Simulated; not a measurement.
# F_i (9-fold void) (0) in a 72-atom cell of CsAlF4 (P-62m), part 2 of 2

Wanted: the geometry of F_i (9-fold void) at charge 0 in CsAlF4 (P-62m), and the states that it brings. We take a cell of 72 host atoms with 1 F put in.

Plane-wave PAW DFT, PBEsol and LDA; relaxation and single points of a defect supercell.

So far: The starting structure; Relaxing the atoms, PBEsol.

### Step 2. Relaxing the atoms, PBEsol (continued)

Level of this step: plane-wave PAW DFT, PBEsol; relaxation of all atoms of a defect supercell.

Relaxation path:

| step | energy less that of the first step (eV) | largest force component (eV/Å) |
| --- | --- | --- |
| 1 | 0.0000 | 1.7470 |
| 2 | -0.9294 | 1.2177 |
| 3 | -1.5511 | 0.2259 |
| 4 | -1.5784 | 0.2015 |
| 5 | -1.5885 | 0.2118 |
| 6 | -1.6154 | 0.2583 |
| 7 | -1.6692 | 0.3920 |
| 8 | -1.7352 | 0.4486 |
| 9 | -1.7674 | 0.4562 |
| 10 | -1.7951 | 0.1428 |
| 11 | -1.8004 | 0.0694 |
| 12 | -1.7965 | 0.2040 |
| 13 | -1.8040 | 0.0360 |
| 14 | -1.8042 | 0.0618 |
| 15 | -1.8051 | 0.0135 |
| 16 | -1.8051 | 0.0134 |

Relaxation step 12 was tried and not accepted.

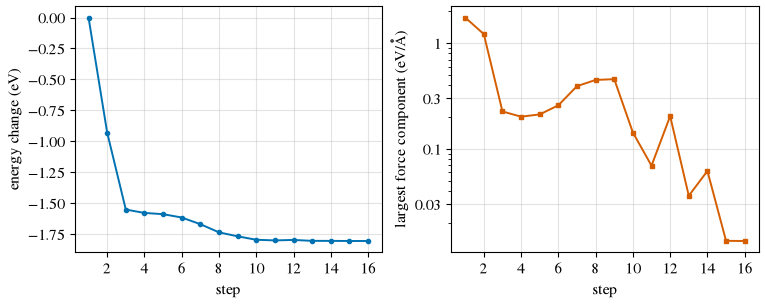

Energy and largest force along the relaxation.

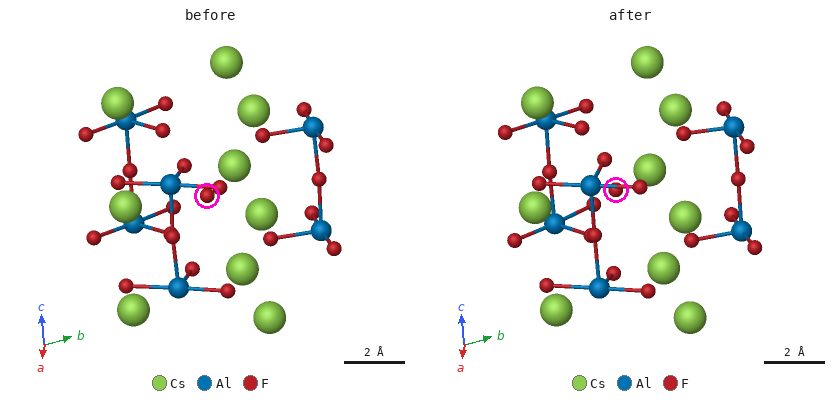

Before and after: the atoms that start within 5 Å of the centre. F73, which moves most, is ringed if it is among them.

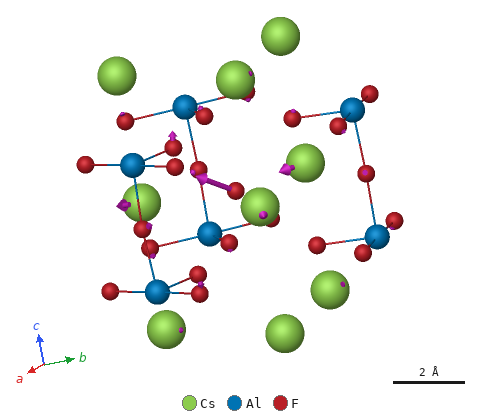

Displacements in the relaxation from the typed sites near the centre, exaggerated, the mean shift taken out; the longest in the cell stands for 0.98 Å.

The atoms that moved most (Å, from the sites as typed, ahead of the random displacement, the mean shift of all atoms taken out):

| atom | dx | dy | dz | length |
| --- | --- | --- | --- | --- |
| F73 | 0.757 | -0.330 | 0.520 | 0.976 |
| Cs38 | 0.384 | -0.148 | 0.007 | 0.412 |
| Cs39 | -0.058 | -0.373 | -0.037 | 0.380 |
| F68 | -0.036 | 0.011 | 0.211 | 0.214 |
| Cs37 | 0.156 | 0.111 | -0.048 | 0.198 |
| F50 | 0.010 | 0.021 | -0.155 | 0.156 |
| F44 | -0.128 | 0.045 | 0.007 | 0.136 |
| F61 | -0.109 | -0.014 | 0.002 | 0.110 |

The largest force component ends at 0.0134 eV/Å, within the tolerance of 0.02 eV/Å. The energy fell by 1.81 eV, counted from the randomly displaced start.

Neighbours of F73 at the end:

| atom | distance (Å) |
| --- | --- |
| F68 | 1.957 |
| F50 | 2.821 |
| Cs37 | 2.824 |
| Cs39 | 2.827 |
| F63 | 2.886 |
| F44 | 2.952 |
| F67 | 3.009 |
| Cs38 | 3.252 |
| Al60 | 3.291 |

Among the atoms that came to bonding distance: F68–F73 1.96 Å (from 2.76).

### Step 3. Levels and charges at this geometry

This run also reports how far each state near the gap is spread, and the spin density at the nuclei.

The input, q0_M1.point/input.yaml:

```yaml
crystal:
  checkpoint: "../q0_M1.relax.run"
  host: checkpoint
basis:
  ecutwfc: 420
  xc_grid: 2
hamiltonian:
  xc: pbesol
kpoints:
  mp_grid: { grid: [1, 1, 1], shift: [0.25, 0.25, 0.25] }
magnetization:
  spin_polarized: true
  initial_magnetization: 1
  spin_locking: { lock_magnetization: hard }
scf:
  occupations: { method: fermi_dirac, width: 0.01 }
  max_iter: 100
output:
  forces: true
  eigenvalues: true
  charged_corrections:
    epsilon: [2.16, 2.16, 2.23]
    static_epsilon: [6.67, 6.67, 8.0]
    defect_position: [0.666667, 0.333333, 0.625]
  eigenstates: { localisation: true }
  populations: true
  efg: {}
  band_densities: [{ bands: [v1, v1] }, { bands: [c1, c1] }]
  write_density: true
  write_potential: true
  volumetric_format: npy
  elf: true
checkpoint:
  read: "../q0_M1.relax.run"
  write: "../q0_M1.point.run"
  compress: false
  write_wavefunctions: false
  write_every: 100000
```

Run with:

```
dft run input.yaml --threads 4 --pin off --max-ram 6594MiB --backend cpu --events-out ev --progress --plain --runs-dir out
```

Numbers of over 12 decimals in the logs are rounded to 6 here.

The log of the run:

```text
[...]
crystal.checkpoint: the structure is that of <dir>, a `relax` run, at its step 16: its result, under pbesol at a charge of 0 e; 73 atoms read, 0 with a starting moment; crystal.structure_sha256 for this input is
Cs: output.efg is read without spin–orbit coupling, which moves field gradients at and beside such atoms by some per cent and up to a factor of two; PAW files take it under magnetization.noncollinear and magnetization.spin_orbit
[...]
Crystal: 73 atoms, lattice volume = 1147.913 Å³
Basis set: ecut = 420 eV, 22453 PW (Γ), exchange–correlation on 128×128×200 points (8 copies of the dense FFT grid, shifted against one another)
Bands: 317, of which v1, the nominal top of the filled ones, is band 244 counted from 1 (243 counted from 0)
Symmetry: 1 space group operations
[...]
k-points: 1
[...]
Starting moments: Σ|m| = 1 μB on 73 of 73 sites; this step starts from the density that it was given
[...]
SCF iter   2: F=-112650.809618 eV  HF=-112650.809618 eV  |F-HF|=1.79e-8  |Δ(HF+E_count)|=   3.93e-9  Δρ=4.10e-7 (↑3.90e-7 ↓4.10e-7)  dr2=1.31e-8  dr2_m=5.53e-11  M=1.000 μB ∫|m|=1.090 μB  ethr=9.05e-12  ⟨swp⟩=6.0  Hψ=2950  notcnv=0
SCF 1 converged in 2 iterations: F = -112650.809618 eV  dr2 = 1.31e-8
[...]
SCF converged after 2 iterations
Magnetization: 1.0000 μB (244.0000 up, 243.0000 down)
Absolute magnetization: 1.0915 μB (∫|ρ↑−ρ↓|, with the PAW one-centre terms)
[...]
Per-site moments (μB) at R_I (Å): [(1.6361874182692339e-6, 1.274001), (3.593963940782065e-6, 1.271952), (5.779246133736786e-7, 1.277901), [... 70 left out ...]
Free energy (F): -112650.809618 eV
[...]
Internal energy: -112650.809618 eV  (E = F + TS)
E sigma→0 (E₀):  -112650.809618 eV
Fermi energy:    2.488421 (↑ 5.799923, ↓ 2.488420) eV
[...]
--- Forces (eV/Å), atoms counted from 1 ---
  atom   1  Cs     0.00206092     0.00155442    -0.00313454
  atom   2  Cs     0.00038322     0.00195064    -0.00247990
  [... 34 atoms left out ...]
  atom  37  Cs     0.00183925     0.00788147    -0.00461946
  atom  38  Cs    -0.00085985     0.00482579    -0.00245564
  atom  39  Cs     0.00047431    -0.00652136    -0.00536650
  [... 5 atoms left out ...]
  atom  45  F     -0.00021634     0.00174260    -0.00093543
  [... 3 atoms left out ...]
  atom  49  F      0.00079578    -0.00169726     0.00006882
  atom  50  F      0.00111091    -0.00272208     0.00333982
  [... 12 atoms left out ...]
  atom  63  F     -0.00143203    -0.00315268     0.00106179
  [... 3 atoms left out ...]
  atom  67  F      0.00075643    -0.00234306    -0.00113016
  atom  68  F      0.00238096    -0.00094907     0.00095259
  [... 4 atoms left out ...]
  atom  73  F     -0.00189040     0.00152434    -0.00218608
  max |Σ_I F_I| component: 2.61e-4 eV/Å
--- PAW observables at the nuclei: V_zz in 10²¹ V/m², potentials from the cell's mean, atoms counted from 1 ---
  [... 72 lines on atoms farther from the defect left out ...]
  atom  37  Cs V_zz =    -6.701387   η = 0.9504   by run symmetry: allowed
            electrostatic potential = -9374.454812 V   contact ρ = 1897981.729441 e/Å³   contact ρ_s (e/Å³): all electrons -0.080187, valence -0.077511
  atom  38  Cs V_zz =    -4.287929   η = 0.7105   by run symmetry: allowed
[...]
atom  39  Cs V_zz =    +5.984292   η = 0.8865   by run symmetry: allowed
[...]
atom  45  F  V_zz =    +5.973733   η = 0.0833   by run symmetry: allowed
[...]
atom  49  F  V_zz =    +5.970890   η = 0.0535   by run symmetry: allowed
[...]
atom  50  F  V_zz =    +6.135310   η = 0.1599   by run symmetry: allowed
[...]
atom  63  F  V_zz =    +5.819983   η = 0.1215   by run symmetry: allowed
[...]
atom  67  F  V_zz =    +5.818831   η = 0.0791   by run symmetry: allowed
[...]
atom  68  F  V_zz =   +14.175099   η = 0.5472   by run symmetry: allowed
[...]
atom  73  F  V_zz =   +33.877514   η = 0.0659   by run symmetry: allowed
[...]
--- Band table (eV) ---
[...]
--- Löwdin populations: 73 sites ---
  site symbol       q [e]    m [muB]
     0     Cs      8.0363    -0.0000
     1     Cs      8.0315    -0.0000
  [... 34 atoms left out ...]
    36     Cs      8.0428    -0.0005
    37     Cs      8.0330     0.0022
    38     Cs      8.0394     0.0001
  [... 5 atoms left out ...]
    44      F      7.5859     0.0010
  [... 3 atoms left out ...]
    48      F      7.5888     0.0005
    49      F      7.5772     0.0066
  [... 12 atoms left out ...]
    62      F      7.5833     0.0001
  [... 3 atoms left out ...]
    66      F      7.5869    -0.0000
    67      F      7.3677     0.3187
  [... 4 atoms left out ...]
    72      F      7.2661     0.6528
  spilling = 0.005087 (of n_electrons = 487.000000)
--- Band densities, each state counted as filled ---
  window                                       electrons  max residual (eV)  cut levels
  bands: [v1, v1]                    1.000000 + 1.000000             1.2e-4           0
  bands: [c1, c1]                    1.000000 + 1.000000             6.8e-5           0
```

It took 40 s on 4 threads of Arm Neoverse V2, shared host; peak memory 3.5 GiB; 2.6 min of CPU time.

From eigenstates.tsv, first k-point; energies on the run's zero. The participation number counts the atoms that a state is spread over, of 73; bands count from 0.

| spin | band | energy (eV) | occupation | participation | largest share on | share |
| --- | --- | --- | --- | --- | --- | --- |
| down | 237 | 1.689 | 1.00 | 11.7 | F35 | 0.19 |
| down | 238 | 1.702 | 1.00 | 27.6 | F67 | 0.07 |
| down | 239 | 1.716 | 1.00 | 28.7 | F31 | 0.07 |
| down | 240 | 1.776 | 1.00 | 5.5 | F73 | 0.40 |
| down | 241 | 1.798 | 1.00 | 4.0 | F50 | 0.38 |
| down | 242 | 1.904 | 1.00 | 3.6 | F73 | 0.41 |
| down | 243 | 3.073 | 0.00 | 2.0 | F73 | 0.63 |
| down | 244 | 9.805 | 0.00 | 56.1 | Cs2 | 0.03 |
| down | 245 | 10.146 | 0.00 | 38.0 | Cs2 | 0.07 |
| down | 246 | 10.237 | 0.00 | 33.1 | Cs56 | 0.06 |
| down | 247 | 10.340 | 0.00 | 17.0 | Cs3 | 0.09 |
| up | 238 | 1.676 | 1.00 | 23.1 | F34 | 0.09 |
| up | 239 | 1.687 | 1.00 | 14.1 | F27 | 0.15 |
| up | 240 | 1.701 | 1.00 | 23.4 | F49 | 0.08 |
| up | 241 | 1.715 | 1.00 | 29.6 | F34 | 0.06 |
| up | 242 | 1.767 | 1.00 | 5.1 | F50 | 0.42 |
| up | 243 | 1.797 | 1.00 | 3.4 | F50 | 0.43 |
| up | 244 | 9.802 | 0.00 | 56.5 | Cs2 | 0.03 |
| up | 245 | 10.144 | 0.00 | 38.6 | Cs2 | 0.07 |
| up | 246 | 10.234 | 0.00 | 32.6 | Cs56 | 0.06 |
| up | 247 | 10.339 | 0.00 | 17.1 | Cs3 | 0.09 |
| up | 248 | 10.392 | 0.00 | 28.7 | Cs2 | 0.08 |

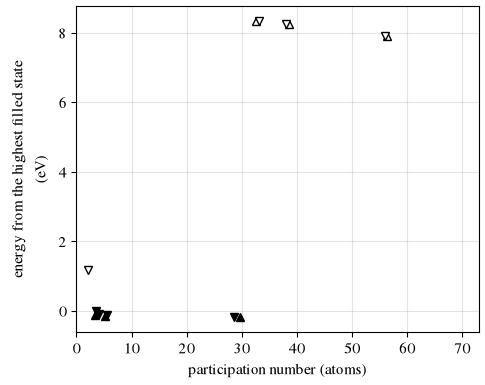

States next to the filling edge at the first k-point: energy against spread. Filled marks are occupied, open marks empty; triangles up and down are the spins.

Under PBEsol at one point at (¼, ¼, ¼), the highest filled state is spin down, spread over 4 of 73 atoms, and the lowest empty one, 1.17 eV above it, is spin down, spread over 2 of 73 atoms.

Valence electrons by atom (Löwdin), nearest atoms first, with the excess over far atoms of the same element, which can also hold differences between inequivalent host sites (the log counts sites from 0):

| atom | distance from the centre (Å) | electrons | excess |
| --- | --- | --- | --- |
| F73 | 0.98 | 7.266 | -0.260 |
| Cs38 | 2.39 | 8.033 | -0.002 |
| F49 | 2.80 | 7.589 | 0.063 |
| F45 | 2.81 | 7.586 | 0.060 |
| F67 | 2.83 | 7.587 | 0.061 |
| F63 | 2.86 | 7.583 | 0.058 |
| F50 | 2.88 | 7.577 | 0.051 |
| F68 | 2.89 | 7.368 | -0.158 |

The largest moments in the atoms' spheres: F73 0.60, F68 0.30, F62 0.02, F50 0.01, F66 0.00, Cs38 0.00 μB.

Contact couplings A = (2/3) μ0 ge μB gN μN ρs / (2S h), for each element's most abundant magnetic isotope:

| atom | isotope | distance from the centre (Å) | contact spin density (e/Å³) | A (MHz) |
| --- | --- | --- | --- | --- |
| F68 | 19F | 2.89 | 0.858 | 534.8 |
| F73 | 19F | 0.98 | 0.429 | 267.7 |
| F62 | 19F | 5.37 | 0.0459 | 28.6 |
| Cs37 | 133Cs | 2.99 | -0.0802 | -7.0 |
| F50 | 19F | 2.88 | 0.0103 | 6.4 |
| Cs39 | 133Cs | 3.16 | -0.0692 | -6.1 |
| F44 | 19F | 3.73 | -0.00919 | -5.7 |
| Al60 | 27Al | 4.25 | -0.0264 | -4.6 |
| F65 | 19F | 4.58 | -0.00644 | -4.0 |
| Cs38 | 133Cs | 2.39 | 0.0440 | 3.8 |

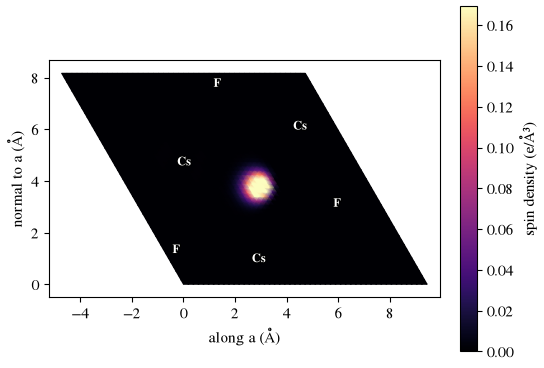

Spin density in the ab plane at fractional z = 0.625, through the centre, with atoms of Cs and F within 0.45 Å of it.

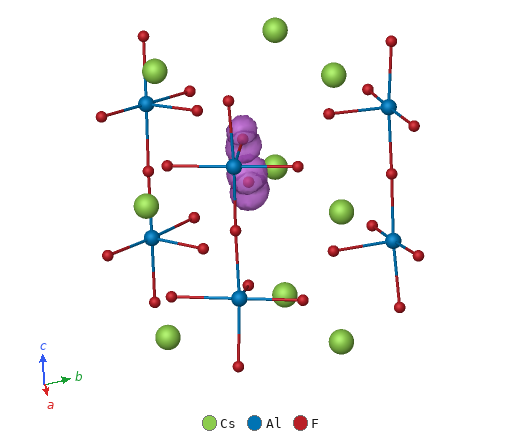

Surface of spin density = 0.12 e/Å³, which holds about 70 % of the integral of its size. Atoms within 5.5 Å of the centre are drawn.

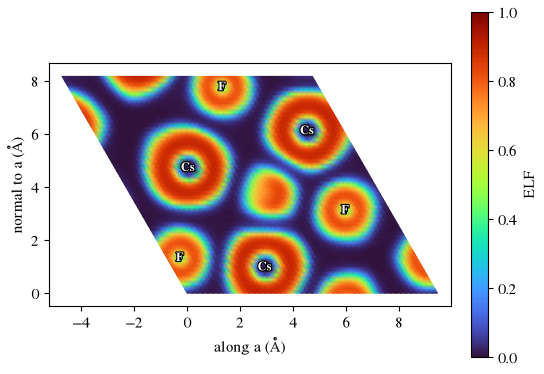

ELF in the ab plane at fractional z = 0.625, through the centre, with atoms of Cs and F within 0.45 Å of it. It is the smooth field of the valence electrons, not physical close to the nuclei.

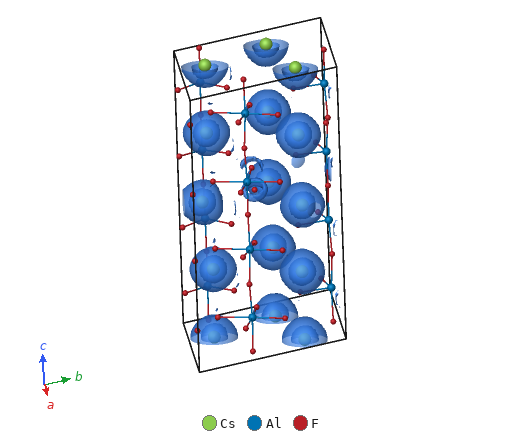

Surface of ELF = 0.83. Bonds to atoms that aren't drawn are left out.

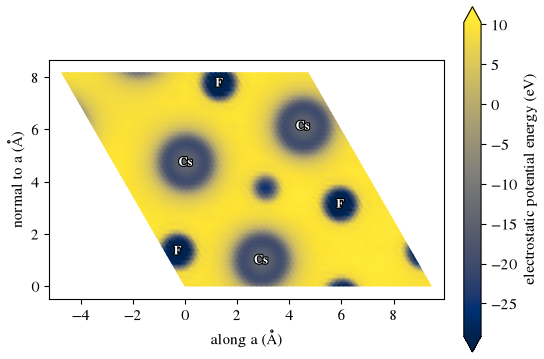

Electrostatic potential energy in the ab plane at fractional z = 0.625, through the centre, with atoms of Cs and F within 0.45 Å of it. With pseudopotentials it is smooth inside the atoms' cores, unlike the true potential.

### Step 4. Single point on the relaxed structure, LDA

LDA on the same structure is run to see how far the result rests on the functional, though not on the errors that semilocal functionals share.

The input, q0_M1.lda/input.yaml:

```yaml
crystal:
  checkpoint: "../q0_M1.relax.run"
  host: checkpoint
basis:
  ecutwfc: 420
  xc_grid: 2
hamiltonian:
  xc: lda
kpoints:
  mp_grid: { grid: [1, 1, 1], shift: [0.25, 0.25, 0.25] }
magnetization:
  spin_polarized: true
  initial_magnetization: 1
  spin_locking: { lock_magnetization: hard }
scf:
  occupations: { method: fermi_dirac, width: 0.01 }
  max_iter: 100
output:
  forces: true
  eigenvalues: true
  charged_corrections:
    epsilon: [2.16, 2.16, 2.23]
    static_epsilon: [6.67, 6.67, 8.0]
    defect_position: [0.666667, 0.333333, 0.625]
checkpoint:
  write: "../q0_M1.lda.run"
  compress: false
  write_wavefunctions: false
  write_every: 100000
```

The log of the run:

```text
[...]
Crystal: 73 atoms, lattice volume = 1147.913 Å³
Basis set: ecut = 420 eV, 22453 PW (Γ), exchange–correlation on 128×128×200 points (8 copies of the dense FFT grid, shifted against one another)
Bands: 317, of which v1, the nominal top of the filled ones, is band 244 counted from 1 (243 counted from 0)
Symmetry: 1 space group operations
[...]
k-points: 1
[...]
Starting moments: Σ|m| = 1 μB on 2 of 73 sites
[...]
SCF iter   1: F=—  HF=-111271.100945 eV  |F-HF|=—  |Δ(HF+E_count)|=         —  Δρ=3.90e-2 (↑3.72e-2 ↓3.90e-2)  dr2=1.44e2  dr2_m=4.20e-1  M=1.000 μB ∫|m|=1.109 μB  β_m=0.30  ethr=3.10e-3  ⟨swp⟩=6.0  Hψ=2760  notcnv=0  defer=104
[...]
E sigma→0 (E₀):  -111216.368000 eV
Fermi energy:    2.117832 (↑ 5.388632, ↓ 2.117832) eV
[...]
--- Forces (eV/Å), atoms counted from 1 ---
  atom   1  Cs    -0.00158054     0.01271384     0.00006928
  atom   2  Cs    -0.00320431    -0.00735248     0.00192071
  [... 34 atoms left out ...]
  atom  37  Cs    -0.02803752    -0.02274840    -0.00393746
  atom  38  Cs     0.07517170    -0.02880843     0.00114998
  atom  39  Cs     0.00245601     0.03365411     0.00024599
  [... 5 atoms left out ...]
  atom  45  F     -0.22188322    -0.20952960     0.00905078
  [... 3 atoms left out ...]
  atom  49  F     -0.09548251     0.28799655     0.00926941
  atom  50  F      0.29370977    -0.06820445     0.01696201
  [... 12 atoms left out ...]
  atom  63  F     -0.21050938    -0.20706672    -0.02080054
  [... 3 atoms left out ...]
  atom  67  F     -0.09462003     0.27548357    -0.01630604
  atom  68  F      0.14834738    -0.03821827    -0.10660606
  [... 4 atoms left out ...]
  atom  73  F      0.12430324    -0.02845690     0.09935641
  max |Σ_I F_I| component: 2.39e-5 eV/Å
--- Band table (eV) ---
[...]
[key lines of the parts left out:]
SCF converged after 14 iterations
Magnetization: 1.0000 μB (244.0000 up, 243.0000 down)
Free energy (F): -111216.368000 eV
```

Elapsed: 72 s, on 4 threads; peak memory 3.5 GiB; 4.8 min of CPU time.

Reading the cycles: dr2 is the Hartree energy of the density residual (eV), the measure of convergence; HF is the Harris–Foulkes estimate of the energy, which meets the free energy F at convergence.

Under LDA at one point at (¼, ¼, ¼) the largest force component on this structure is 0.31 eV/Å, so it isn't at rest in these settings. Filled and empty levels lie 0.94 eV apart, against 1.17 eV under PBEsol at the same k-points.

The largest moments in the atoms' spheres: F73 0.59, F68 0.31, F62 0.02, F50 0.01, F66 0.00, Cs38 0.00 μB.

From the caveats of place-levels on the PBEsol run of this state at one point at (¼, ¼, ¼), each cut to its opening words:

- charge 0 (1 μB): flagged: stability check not made

### Step 5. Summary of results

| Quantity | Value |
| --- | --- |
| charge | 0 |
| total moment | 1.00 μB, locked in the input |
| energy gained in the first finished relaxation of this state as set up | 1.81 eV, from the start as set up |
| largest displacement from the places given at the start (PBEsol) | 0.98 Å |
| neighbours of F73 (PBEsol) | F 1.96, F 2.82, Cs 2.82, Cs 2.83, F 2.89, F 2.95, F 3.01 Å |
| highest filled state at the first k-point | spin down, spread over 4 of 73 atoms |
| lowest empty state at the first k-point | 1.17 eV above it, spin down, spread over 2 of 73 atoms |
| largest moment in an atom's sphere | 0.60 μB on F73 |
| largest contact hyperfine coupling | 535 MHz (19F, F68) |
| largest moment in an atom's sphere | 0.59 μB on F73 |

**Reading.** At charge 0 the cell relaxes by 1.81 eV from its start (a figure that depends in part on that start) in its first finished relaxation; after the last one (PBEsol) atoms stand up to 0.98 Å from the places given at the start; at the first k-point the highest filled state is spread over 4 of 73 atoms and the lowest empty one lies 1.17 eV above it. place-levels (PBEsol) holds charge 0 at 1 μB, and puts (+1/0) at -0.38 eV (with band filling) and (0/−1) at 1.58 eV above the valence top, with a gap of 7.19 eV. The energy fell by 1.805 eV from the randomly displaced start; against the sites as typed, F73 ends farthest off, by 0.98 Å, once the mean shift is taken out. F73 ends 0.98 Å from where it was put, so the defect's name tells the start alone. Limits: one k-point off the zone centre stands for the whole zone; PBEsol makes the gap too small and tends to spread out bound carriers; spin–orbit coupling, which can matter with heavy atoms, is left out.

[Logs are printed without paths, hosts, clocks, repeated set-up lines and the standing remarks that a program may print on its own settings, such as how far it seeks lower states.]

[Hosts, paths, dates, database ids (printed as entryN), source tags and the programs' standing remarks are cut or masked in the printed files.]

[A defect's name tells the site on which it was built; relaxed atoms can leave that site.]

[For some hosts the program warned that the k-mesh of the response run may be too coarse for force constants and the static dielectric constant; such warnings are not shown here.]
